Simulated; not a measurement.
# CdBr₂: electron bands

A single layer of CdBr₂ with a square cell, 3.2 Å from its lowest to its highest nuclei, with a = 4.207 Å in the plane. These bands were taken from a PBE calculation by the program (a plane-wave cutoff of 420 eV and 6 × 6 × 1 k-points). Zero is the top of the valence band.

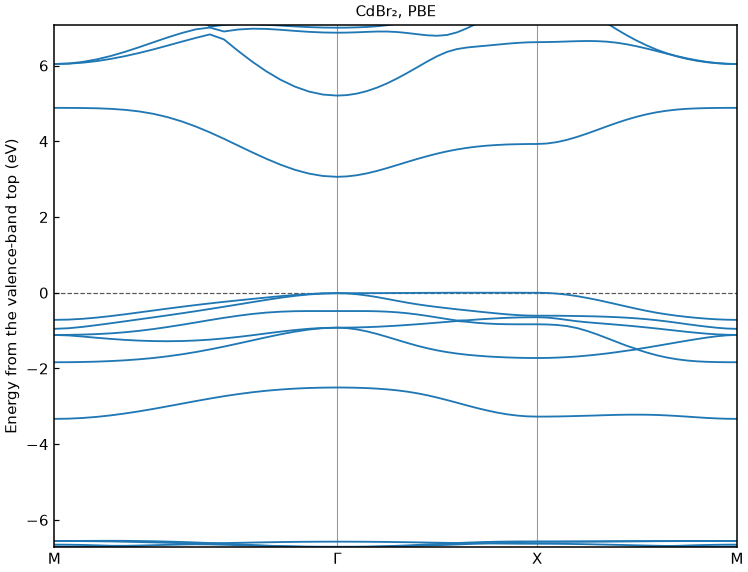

On the lines shown, the highest filled state is between X and Γ (about 40 % of the way from X), the lowest empty one at Γ. That makes an indirect gap of 3.06 eV. Vertical transitions start at 3.07 eV, at Γ. The uppermost set of filled bands, five in number, spans 1.8 eV on these lines. A gap of 0.7 eV parts them from the next set. Gaps from PBE tend to fall short of measured ones, often by a third or more. The run leaves out spin–orbit coupling, which splits some of these bands by up to a few tenths of an eV.

| point | highest filled (eV) | lowest empty (eV) | difference (eV) |
| --- | --- | --- | --- |
| M | −0.72 | 4.88 | 5.60 |
| Γ | −0.01 | 3.06 | 3.07 |
| X | 0.00 | 3.93 | 3.93 |

Cost of the run (SCF and bands, PBE, CdBr2, 3 atoms, k-mesh 6×6×1, cutoff 420 eV): 5.5 s of wall time on 4 threads of Intel Xeon Platinum 8259CL at 2.50GHz (Skylake/Cascade Lake), shared host.
